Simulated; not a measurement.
# BiSb: structure types compared, part 3 of 3

2 trial structures of BiSb are relaxed, then compared.

DFT PBE, scalar-relativistic, plane waves, PAW. The steps go on from the part before.

### 7 Relaxation repeated from the new cell (candidate B)

Input file input.yaml:

```yaml
crystal:
  lattice:
    - [7.302802756, 0.0, 0.0]
    - [-3.651401378, 6.3244127055, 0.0]
    - [0.0, 0.0, 4.6771149212]
  atoms:
    - { symbol: Sb, position: [0.0, 0.0, 0.0] }
    - { symbol: Sb, position: [0.3333333333, 0.6666666667, 0.5] }
    - { symbol: Sb, position: [0.6666666667, 0.3333333333, 0.5] }
    - { symbol: Bi, position: [0.5, 0.0, 0.0] }
    - { symbol: Bi, position: [0.5, 0.5, 0.0] }
    - { symbol: Bi, position: [0.0, 0.5, 0.0] }
basis:
  ecutwfc: 420
kpoints:
  mp_grid: { grid: [6, 6, 8] }
hamiltonian:
  xc: pbe
scf:
  occupations: { method: gaussian, width: 0.1 }
output:
  forces: true
  stress: true
  eigenvalues: true
  write_density: true
  write_potential: true
  elf: true
  volumetric_format: npy
relax:
  adjacent_minimum: "off"
  f_tol: 0.01
  max_steps: 80
  cell: { stress_tol: 0.05 }
```

Run with:

```bash
$ dft run input.yaml --threads 1 --pin off --max-ram 2560MiB --backend cpu --events-out ev --progress --plain --runs-dir out
```

Output (excerpt; [...] marks lines left out):

```text
Warning: RAYON_NUM_THREADS=1 ignored (pool sized by the plan → 1); use --threads N
[...]
Pseudopotentials: kind: paw
Pseudopotential: Sb, paw, valence charge 15, recommended cutoff 420 eV (normal), Sb.paw
Pseudopotential: Bi, paw, valence charge 15, recommended cutoff 420 eV (normal), Bi.paw
Functional definition: PBE
[...]
Crystal: 6 atoms, lattice volume = 216.017 Å³
[...]
  cell:  # Å, volume = 216.0169 Å³
    - [7.302802755986715, 0.0, 0.0]
    - [-3.6514013779933574, 6.324412705511506, 0.0]
    - [0.0, 0.0, 4.6771149212]
  atoms:
    - { symbol: Sb, position: [0.0, 0.0, 0.0] }
    - { symbol: Sb, position: [0.3333333333333333, 0.6666666666666667, 0.5] }
    - { symbol: Sb, position: [0.6666666666666667, 0.3333333333333333, 0.5] }
    - { symbol: Bi, position: [0.5, 0.0, 0.0] }
    - { symbol: Bi, position: [0.5, 0.49999999999999994, 0.0] }
    - { symbol: Bi, position: [-2.7755575615628914e-17, 0.49999999999999994, 0.0] }
```

It took 48 s on 1 thread of Arm Neoverse V2, shared host; peak memory 0.62 GiB.

Step by step:

| step | E - E(step 1) (eV/cell) | largest force component (eV/Å) | pressure (GPa) | volume (Å³) |
| --- | --- | --- | --- | --- |
| 1 | 0.0000 | 0.0000 | 0.00 | 216.02 |
| 2 | 0.0000 | 0.0000 | 0.00 | 216.02 |

Step 1 is the start. Step 2 repeats the geometry before it on a plane-wave basis chosen anew for that cell, so its energy need not be comparable with the rows above.

|  | before | after | change |
| --- | --- | --- | --- |
| a (Å) | 7.303 | 7.303 | 0.0 % |
| b (Å) | 7.303 | 7.303 | 0.0 % |
| c (Å) | 4.677 | 4.677 | 0.0 % |
| volume (Å³/atom) | 36.00 | 36.00 | 0.0 % |
| shortest distance (Å) | 3.149 | 3.149 | 0.0 % |
| space group (0.01 Å) | P6/mmm | P6/mmm | same |

Forces and stress were held to the start's 24 operations: a distortion of lower symmetry was not tested.

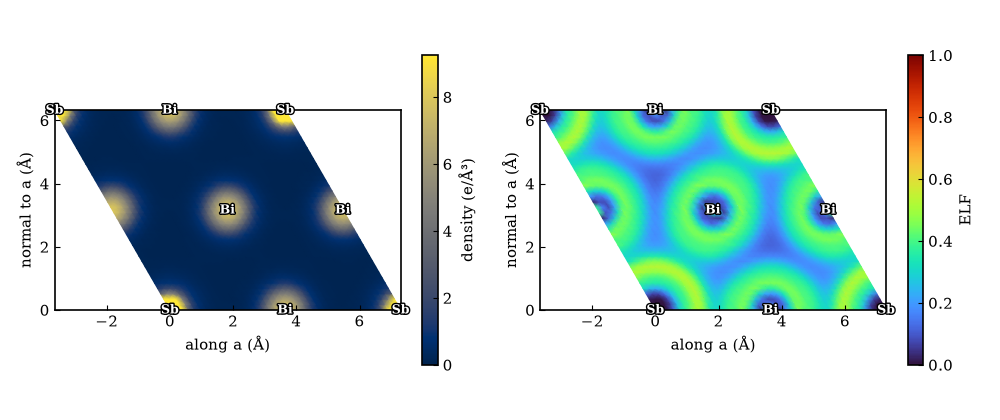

Density (left) and ELF (right) in a lattice plane of the grid's cell (edges 7.30 and 7.30 Å, at 0.000 of the third edge), which holds Sb and Bi. Only atoms in the plane are labelled; the density scale stops at 9.25 e/Å³. Both are smooth fields of the valence electrons: close to the nuclei they are not physical.

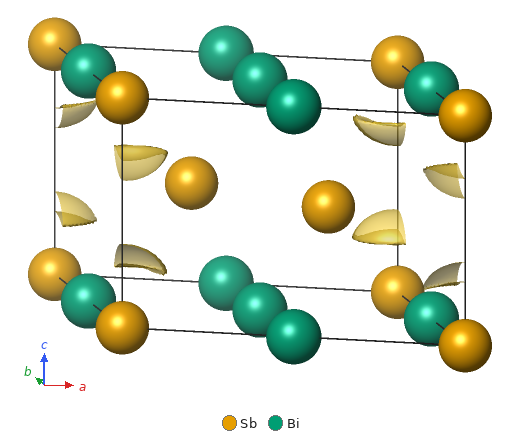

Surface of ELF = 0.60, drawn in one cell.

Outside the cores ELF peaks at 0.66 beside Sb, off the lines to its neighbours, 1.6 Å from Sb.

### 8 What came out

The summary covers parts 1 to 3.

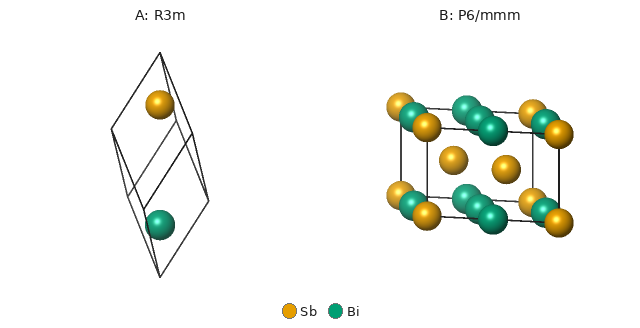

The relaxed structures, one cell each, at one scale.

Formation energies count from the elements, computed with the same settings in runs not shown here.

```
candidate                                                           start  space group at the end  atoms  volume (Å³/atom)  energy above the lowest (meV/atom)  gap on the mesh (eV)  formation energy (eV/atom)
        A  structure listed in a database for this formula (R3m, No. 160)                     R3m      2             34.49                                 0.0                  0.11                      -0.008
        B                                     CoSn type (P6/mmm, No. 191)                  P6/mmm      6             36.00                               377.8                  0.00                      +0.370
```

**Reading.** The lowest is A, in R3m; B follows 378 meV/atom higher. Other structures, not tried here, may lie lower. Its formation energy is near zero. These runs have no spin-orbit coupling; with Bi, Sb it would split and shift bands.
